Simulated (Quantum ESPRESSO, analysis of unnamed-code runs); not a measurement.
**MgO (Fm-3m):V_O, the line between charges +1/0 (Quantum ESPRESSO)**

How strongly does a change of charge (+1/0) at V_O couple to the lattice of MgO (Fm-3m)? Model: a cell of 32 host atoms with 1 O taken out.

Main program and level: Quantum ESPRESSO 7.5; Quantum ESPRESSO plane-wave DFT, PBEsol, GBRV 1.5 PBEsol potentials; two charge states of a defect supercell and the line between their minima.

## 1. The structure

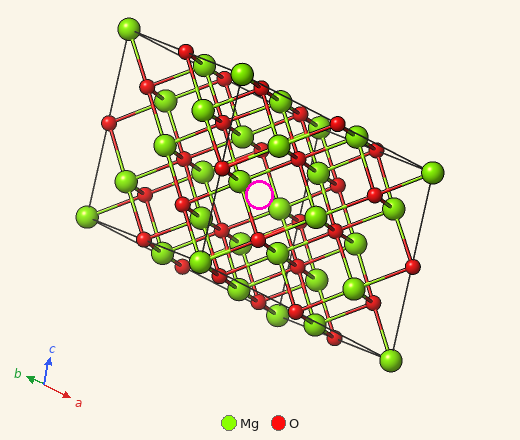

The starting structure, seen slightly off an axis (magnesium green, oxygen red). A ring marks the centre wherever it is empty. Some periodic images of atoms are drawn too.

The cell holds 31 atoms: 16 Mg and 15 O. Cell: a = 7.300 Å, b = 7.300 Å, c = 7.300 Å, α = 109.5°, β = 109.5°, γ = 109.5°. It derives from MgO. Nearest the centre at fractional (0.500, 0.500, 0.500): Mg12 at 2.10 Å, Mg15 at 2.11 Å, Mg16 at 2.11 Å, Mg6 at 2.11 Å, Mg10 at 2.12 Å, Mg7 at 2.13 Å, O27 at 2.96 Å, O24 at 2.97 Å. The cell carries charge +1.

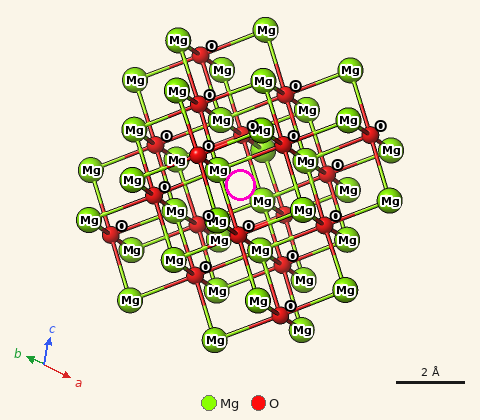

The atoms within 5 Å of the centre. A ring marks the centre wherever it is empty.

The host's cell was relaxed beforehand at this level; the supercell's shortest repeat is 7.3 Å, and it is sampled at the zone centre.

## 2. Relaxation at charge +1

Each charge is relaxed from slightly displaced atoms, without symmetry and at a held total moment; a net charge is offset by a uniform background.

pw.in

```
&CONTROL
  calculation = 'relax'
  prefix = 'pwscf'
  outdir = './tmp'
  pseudo_dir = './pseudo'
  tprnfor = .true.
  disk_io = 'low'
  nstep = 90
  forc_conv_thr = 0.00047
  etot_conv_thr = 0.0001
/
&SYSTEM
  ibrav = 0
  nat = 31
  ntyp = 2
  ecutwfc = 45
  ecutrho = 360
  nbnd = 133
  occupations = 'smearing'
  smearing = 'fd'
  degauss = 0.00073499
  nspin = 2
  starting_magnetization(1) = 0.05
  starting_magnetization(2) = 0.0833
  tot_magnetization = 1
  tot_charge = 1
  nosym = .true.
/
&ELECTRONS
  conv_thr = 3d-08
  electron_maxstep = 100
  mixing_beta = 0.3
/
&IONS
  ion_dynamics = 'bfgs'
/
ATOMIC_SPECIES
Mg    24.3050 mg_pbesol_v1.4.uspp.F.UPF
O     15.9990 o_pbesol_v1.2.uspp.F.UPF
CELL_PARAMETERS angstrom
  -4.2148802397    4.2148802397    4.2148802397
   4.2148802397   -4.2148802397    4.2148802397
   4.2148802397    4.2148802397   -4.2148802397
ATOMIC_POSITIONS crystal
Mg     0.0000437872   -0.0004856147    0.0005337797
Mg    -0.0025735915    0.2466507262    0.7476062262
Mg     0.0015089552    0.4992311829    0.5024918125
Mg     0.0015066781    0.7495309691    0.2497675506
Mg     0.2482922649    0.0001355242    0.7485318910
Mg     0.2467938052    0.2504229434    0.4988453207
Mg     0.2444281819    0.4933397435    0.2443223289
Mg     0.2482273836    0.7500643670   -0.0026736304
Mg     0.4951890258   -0.0041994229    0.4999462977
Mg     0.5001153201    0.2492430676    0.2489551414
Mg     0.4974086944    0.4955360745   -0.0035728578
Mg     0.5004508383    0.7471238117    0.7504485205
Mg     0.7505352277   -0.0010963339    0.2515158227
Mg     0.7503100549    0.2499147304   -0.0000022026
Mg     0.7525533887    0.5002380274    0.7479556081
Mg     0.7517415739    0.7474593751    0.4987761894
O      0.0049159337    0.0002149337    0.5024181224
O      0.0011587621    0.2488921406    0.2479985683
O      0.0010968158    0.4995457176    0.0008792566
O      0.0013574413    0.7499850268    0.7537470284
O      0.2494020486    0.0005879296    0.2495370527
O      0.2486200719    0.2475383811   -0.0031433208
O      0.2496827209    0.4992441708    0.7536370889
O      0.2476057747    0.7450406738    0.4997371118
O      0.5020636317    0.0014125759   -0.0009972824
O      0.4987619055    0.2505708846    0.7506444854
O      0.5019493516    0.7487931679    0.2522657832
O      0.7504125004   -0.0007552721    0.7500870286
O      0.7479971164    0.2496284491    0.4976665683
O      0.7532371316    0.5003727993    0.2512857066
O      0.7505845566    0.7493522713    0.0011463625
K_POINTS gamma
```

Command:

```
OMP_NUM_THREADS=1 mpirun -n 4 pw.x -in pw.in > pw.out
```

Log:

```text
[shortened: banners, details of potentials and solvers, and blank lines are left out]
     gamma-point specific algorithms are used
     bravais-lattice index     =            0
     lattice parameter (alat)  =      13.7957  a.u.
     unit-cell volume          =    2021.2141 (a.u.)^3
     number of atoms/cell      =           31
     number of atomic types    =            2
     number of electrons       =       249.00 (up: 125.00, down: 124.00)
     number of Kohn-Sham states=          133
     kinetic-energy cutoff     =      45.0000  Ry
     charge density cutoff     =     360.0000  Ry
     scf convergence threshold =      3.0E-08
     mixing beta               =       0.3000
     number of iterations used =            8  plain     mixing
     energy convergence thresh.=      1.0E-04
     force convergence thresh. =      4.7E-04
     Exchange-correlation= SLA  PW   PSX  PSC
                           (   1   4  10   8   0   0   0)
     nstep                     =           90
     crystal axes: (cart. coord. in units of alat)
               a(1) = (  -0.577350   0.577350   0.577350 )
               a(2) = (   0.577350  -0.577350   0.577350 )
               a(3) = (   0.577350   0.577350  -0.577350 )
     PseudoPot. # 1 for Mg read from file:
     mg_pbesol_v1.4.uspp.F.UPF
     Pseudo is Ultrasoft, Zval = 10.0
[...]
PseudoPot. # 2 for O  read from file:
     o_pbesol_v1.2.uspp.F.UPF
     Pseudo is Ultrasoft + core correction, Zval =  6.0
[...]
atomic species   valence    mass     pseudopotential
     Mg               10.00    24.30500     Mg( 1.00)
     O                 6.00    15.99900     O ( 1.00)
     Starting magnetic structure
     atomic species   magnetization
     Mg              0.050
     O               0.083
     No symmetry found
     site n.     atom                  positions (alat units)
         1        Mg     tau(   1) = (   0.0000025   0.0006138  -0.0005633  )
         2        Mg     tau(   2) = (   0.5755204   0.2877409  -0.2907127  )
         3        Mg     tau(   3) = (   0.5774738   0.0027537  -0.0010113  )
         4        Mg     tau(   4) = (   0.5760754  -0.2876687   0.2894084  )
[...]
number of k points=     1  Fermi-Dirac smearing, width (Ry)=  0.0007
                       cart. coord. in units 2pi/alat
        k(    1) = (   0.0000000   0.0000000   0.0000000), wk =   1.0000000
     Dense  grid:   116633 G-vectors     FFT dimensions: (  90,  90,  90)
     Smooth grid:    41236 G-vectors     FFT dimensions: (  60,  60,  60)
     Check: negative core charge=   -0.000002
     Generating pointlists ...
     new r_m :   0.1166 (alat units)  1.6086 (a.u.) for type    1
     new r_m :   0.1166 (alat units)  1.6086 (a.u.) for type    2
     starting charge     245.1963, renormalised to     249.0000
     Self-consistent Calculation
     iteration #  1     ecut=    45.00 Ry     beta= 0.30
     total energy              =   -2489.01276589 Ry
     estimated scf accuracy    <       6.04155152 Ry
     total magnetization       =     1.00 Bohr mag/cell
     absolute magnetization    =     1.99 Bohr mag/cell
     iteration #  2     ecut=    45.00 Ry     beta= 0.30
     total energy              =   -2489.75393530 Ry
     estimated scf accuracy    <       0.58587345 Ry
     total magnetization       =     1.00 Bohr mag/cell
[...]
[... 52 further cycles ...]
[...]
iteration #  4     ecut=    45.00 Ry     beta= 0.30
     total energy              =   -2489.84382300 Ry
     estimated scf accuracy    <          1.8E-09 Ry
     total magnetization       =     1.00 Bohr mag/cell
     absolute magnetization    =     1.05 Bohr mag/cell
     iteration #  5     ecut=    45.00 Ry     beta= 0.30
     Magnetic moment per site  (integrated on atomic sphere of radius R)
     atom   1 (R=0.114)  charge=  8.1121  magn=  0.0002
     atom   2 (R=0.114)  charge=  8.1101  magn=  0.0032
     atom   3 (R=0.114)  charge=  8.1121  magn=  0.0002
     atom   4 (R=0.114)  charge=  8.1101  magn=  0.0032
[...]
End of self-consistent calculation
 ------ SPIN UP ------------
          k = 0.0000 0.0000 0.0000 (  5093 PWs)   bands (ev):
   -64.5058 -64.5044 -64.5037 -64.5029 -64.5023 -64.5013 -64.4402 -64.4377
   -64.4375 -64.4367 -64.4356 -64.4350 -64.2097 -64.2094 -64.2070 -64.2059
   -31.5445 -31.5346 -31.5337 -31.5330 -31.5323 -31.5314 -31.4806 -31.4801
   -31.4800 -31.4743 -31.4738 -31.4735 -31.4665 -31.4658 -31.4656 -31.4604
[...]
------ SPIN DOWN ----------
          k = 0.0000 0.0000 0.0000 (  5093 PWs)   bands (ev):
   -64.4958 -64.4945 -64.4938 -64.4930 -64.4924 -64.4914 -64.4372 -64.4348
   -64.4346 -64.4338 -64.4327 -64.4321 -64.2096 -64.2092 -64.2068 -64.2057
   -31.5253 -31.5179 -31.5170 -31.5154 -31.5147 -31.5137 -31.4733 -31.4728
   -31.4726 -31.4669 -31.4665 -31.4662 -31.4589 -31.4582 -31.4580 -31.4531
[...]
the spin up/dw Fermi energies are    11.7473    9.2022 ev
!    total energy              =   -2489.84382300 Ry
     estimated scf accuracy    <          1.9E-10 Ry
     smearing contrib. (-TS)   =       0.00000000 Ry
     internal energy E=F+TS    =   -2489.84382300 Ry
     The total energy is F=E-TS. E is the sum of the following terms:
     one-electron contribution =   -1443.62859957 Ry
     hartree contribution      =     789.06854727 Ry
     xc contribution           =    -377.23594384 Ry
     ewald contribution        =   -1458.04782685 Ry
     total magnetization       =     1.00 Bohr mag/cell
     absolute magnetization    =     1.05 Bohr mag/cell
     convergence has been achieved in   5 iterations
     Forces acting on atoms (cartesian axes, Ry/au):
     atom    1 type  1   force =    -0.00003697   -0.00001017    0.00018897
     atom    2 type  1   force =     0.00006251    0.00048573    0.00024266
     atom    3 type  1   force =    -0.00000821   -0.00022371    0.00000466
     atom    4 type  1   force =     0.00000733   -0.00002346   -0.00007736
[...]
Total force =     0.002071     Total SCF correction =     0.000045
     Energy error            =      6.6E-06 Ry
     Gradient error          =      6.3E-04 Ry/Bohr
     number of scf cycles    =   9
     number of bfgs steps    =   8
     energy             old  =   -2489.8438163769 Ry
     energy             new  =   -2489.8438230017 Ry
     CASE: energy            _new < energy            _old
     new trust radius        =       0.0015142953 bohr
     new conv_thr            =       0.0000000003 Ry
ATOMIC_POSITIONS (crystal)
Mg              -0.0001568641       -0.0011938986       -0.0002597655
Mg              -0.0003207287        0.2487605990        0.7495710175
Mg              -0.0000532835        0.4988555493        0.4997418410
Mg              -0.0001318541        0.7488229949        0.2496743256
[...]
Check: negative core charge=   -0.000002
     Generating pointlists ...
     Self-consistent Calculation
     iteration #  1     ecut=    45.00 Ry     beta= 0.30
     total energy              =   -2489.84382962 Ry
     estimated scf accuracy    <       0.00000168 Ry
     total magnetization       =     1.00 Bohr mag/cell
     absolute magnetization    =     1.05 Bohr mag/cell
     iteration #  2     ecut=    45.00 Ry     beta= 0.30
     total energy              =   -2489.84382957 Ry
     estimated scf accuracy    <       0.00000036 Ry
     total magnetization       =     1.00 Bohr mag/cell
[...]
iteration #  5     ecut=    45.00 Ry     beta= 0.30
     total energy              =   -2489.84382962 Ry
     estimated scf accuracy    <          5.4E-10 Ry
     total magnetization       =     1.00 Bohr mag/cell
     absolute magnetization    =     1.05 Bohr mag/cell
     iteration #  6     ecut=    45.00 Ry     beta= 0.30
     Magnetic moment per site  (integrated on atomic sphere of radius R)
     atom   1 (R=0.114)  charge=  8.1122  magn=  0.0002
     atom   2 (R=0.114)  charge=  8.1101  magn=  0.0032
     atom   3 (R=0.114)  charge=  8.1122  magn=  0.0002
     atom   4 (R=0.114)  charge=  8.1101  magn=  0.0032
[...]
End of self-consistent calculation
 ------ SPIN UP ------------
          k = 0.0000 0.0000 0.0000 (  5093 PWs)   bands (ev):
   -64.5048 -64.5032 -64.5029 -64.5023 -64.5019 -64.5012 -64.4408 -64.4381
   -64.4380 -64.4378 -64.4363 -64.4360 -64.2088 -64.2087 -64.2078 -64.2069
   -31.5438 -31.5336 -31.5331 -31.5321 -31.5320 -31.5312 -31.4799 -31.4796
   -31.4795 -31.4736 -31.4733 -31.4732 -31.4656 -31.4652 -31.4651 -31.4597
[...]
------ SPIN DOWN ----------
          k = 0.0000 0.0000 0.0000 (  5093 PWs)   bands (ev):
   -64.4949 -64.4933 -64.4930 -64.4924 -64.4920 -64.4913 -64.4378 -64.4352
   -64.4351 -64.4349 -64.4334 -64.4331 -64.2087 -64.2085 -64.2076 -64.2068
   -31.5246 -31.5171 -31.5166 -31.5144 -31.5143 -31.5136 -31.4726 -31.4723
   -31.4722 -31.4662 -31.4659 -31.4659 -31.4580 -31.4576 -31.4575 -31.4524
[...]
the spin up/dw Fermi energies are    11.7459    9.2009 ev
!    total energy              =   -2489.84382962 Ry
     estimated scf accuracy    <          5.3E-11 Ry
     smearing contrib. (-TS)   =       0.00000000 Ry
     internal energy E=F+TS    =   -2489.84382962 Ry
     The total energy is F=E-TS. E is the sum of the following terms:
     one-electron contribution =   -1443.56379360 Ry
     hartree contribution      =     789.03606755 Ry
     xc contribution           =    -377.23567118 Ry
     ewald contribution        =   -1458.08043240 Ry
     total magnetization       =     1.00 Bohr mag/cell
     absolute magnetization    =     1.05 Bohr mag/cell
     convergence has been achieved in   6 iterations
     Forces acting on atoms (cartesian axes, Ry/au):
     atom    1 type  1   force =    -0.00005041   -0.00005003    0.00011222
     atom    2 type  1   force =     0.00000622    0.00026902    0.00012653
     atom    3 type  1   force =     0.00001873   -0.00012214   -0.00004457
     atom    4 type  1   force =     0.00002347   -0.00001034   -0.00004314
[...]
Total force =     0.001314     Total SCF correction =     0.000022
     Energy error            =      6.6E-06 Ry
     Gradient error          =      3.9E-04 Ry/Bohr
     bfgs converged in  10 scf cycles and   9 bfgs steps
     (criteria: energy <  1.0E-04 Ry, force <  4.7E-04 Ry/Bohr)
     End of BFGS Geometry Optimization
     Final energy             =   -2489.8438296221 Ry
Begin final coordinates
ATOMIC_POSITIONS (crystal)
Mg              -0.0001568641       -0.0011938986       -0.0002597655
Mg              -0.0003207287        0.2487605990        0.7495710175
Mg              -0.0000532835        0.4988555493        0.4997418410
Mg              -0.0001318541        0.7488229949        0.2496743256
[...]
End final coordinates
   JOB DONE.
```

Wall time 2.3 min (4 MPI ranks of Arm Neoverse V1, shared host); peak memory 0.87 GiB.

Relaxation path:

| step | energy less that of the first step (eV) |
| --- | --- |
| 0 | 0.0000 |
| 1 | -0.3746 |
| 2 | -0.5779 |
| 3 | -0.6104 |
| 4 | -0.6138 |
| 5 | -0.6165 |
| 6 | -0.6188 |
| 7 | -0.6192 |
| 8 | -0.6193 |
| 9 | -0.6194 |

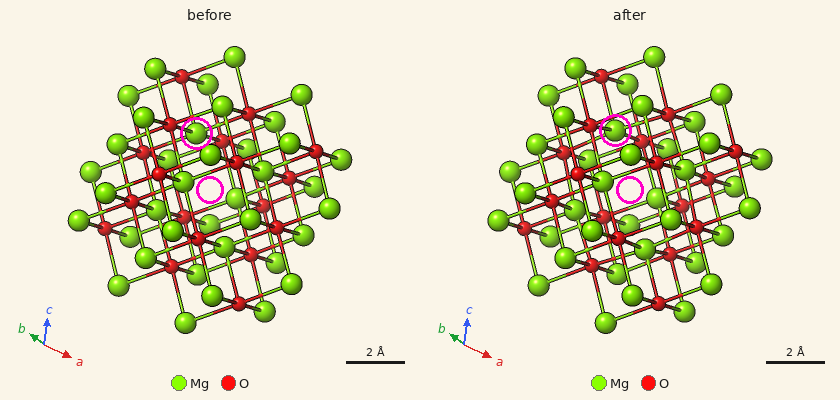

Before and after: the atoms that start within 5 Å of the centre. Mg12, which moves most, is ringed if it is among them. A ring with no atom in it marks the empty centre.

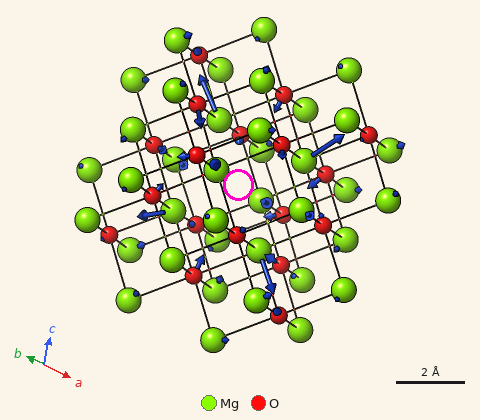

Displacements in the relaxation near the centre, exaggerated; the longest in the cell stands for 0.10 Å. A ring marks the centre wherever it is empty.

The atoms that moved most (Å):

| atom | dx | dy | dz | length |
| --- | --- | --- | --- | --- |
| Mg12 | 0.104 | -0.013 | 0.008 | 0.105 |
| Mg15 | 0.013 | 0.098 | -0.025 | 0.102 |
| Mg6 | -0.016 | 0.023 | -0.094 | 0.098 |
| Mg10 | -0.094 | 0.004 | -0.006 | 0.095 |
| Mg16 | 0.018 | -0.009 | 0.091 | 0.093 |
| Mg7 | 0.022 | -0.075 | 0.023 | 0.081 |
| O23 | -0.035 | -0.014 | 0.033 | 0.050 |
| O22 | 0.029 | 0.029 | -0.002 | 0.041 |

Final coordinates:

```
CELL_PARAMETERS angstrom
-4.21488 4.21488 4.21488
4.21488 -4.21488 4.21488
4.21488 4.21488 -4.21488
ATOMIC_POSITIONS crystal
Mg 0.99984 0.99881 0.99974
Mg 0.99968 0.24876 0.74957
Mg 0.99995 0.49886 0.49974
Mg 0.99987 0.74882 0.24967
Mg 0.24991 0.99887 0.74969
Mg 0.23844 0.23746 0.49976
Mg 0.23837 0.49874 0.23809
Mg 0.24991 0.74891 0.99979
Mg 0.49979 0.99872 0.49968
Mg 0.49994 0.23737 0.23824
Mg 0.49981 0.49887 0.99974
Mg 0.49989 0.76035 0.76124
Mg 0.74985 0.99882 0.24972
Mg 0.74989 0.24891 0.99971
Mg 0.76124 0.49880 0.76109
Mg 0.76142 0.76034 0.49975
O 0.99981 0.99884 0.49959
O 0.00392 0.25087 0.25173
O 0.99978 0.49880 0.99960
O 0.99582 0.74685 0.74764
O 0.25193 0.00286 0.25175
O 0.25185 0.25077 0.00368
O 0.25186 0.49892 0.74776
O 0.25193 0.74674 0.49966
O 0.49993 0.99889 0.99973
O 0.49981 0.25087 0.74760
O 0.49978 0.74670 0.25171
O 0.74777 0.99472 0.74766
O 0.74777 0.25072 0.49965
O 0.74785 0.49883 0.25171
O 0.74778 0.74677 0.99566
```

Levels next to the filling edge at the end (bands from 1, the run's own zero):

| spin | band | energy (eV) | filled by count |
| --- | --- | --- | --- |
| up | 121 | 6.894 | yes |
| up | 122 | 7.335 | yes |
| up | 123 | 7.335 | yes |
| up | 124 | 7.335 | yes |
| up | 125 | 9.021 | yes |
| up | 126 | 13.109 | no |
| up | 127 | 14.251 | no |
| up | 128 | 14.252 | no |
| up | 129 | 14.255 | no |
| up | 130 | 16.406 | no |
| down | 120 | 6.908 | yes |
| down | 121 | 6.908 | yes |
| down | 122 | 7.353 | yes |
| down | 123 | 7.353 | yes |
| down | 124 | 7.354 | yes |
| down | 125 | 10.255 | no |
| down | 126 | 13.480 | no |
| down | 127 | 14.950 | no |
| down | 128 | 14.951 | no |
| down | 129 | 14.954 | no |

From the first step to the last the energy fell by 0.619 eV, and the largest move was 0.10 Å (Mg12).

[end of part 1 of 2]

[Logs are printed without paths, hosts, clocks, repeated set-up lines and the standing remarks that a program may print on its own settings, such as how far it seeks lower states.]

[Hosts, paths, dates, database ids (printed as entryN), source tags and the programs' standing remarks are cut or masked in the printed files.]
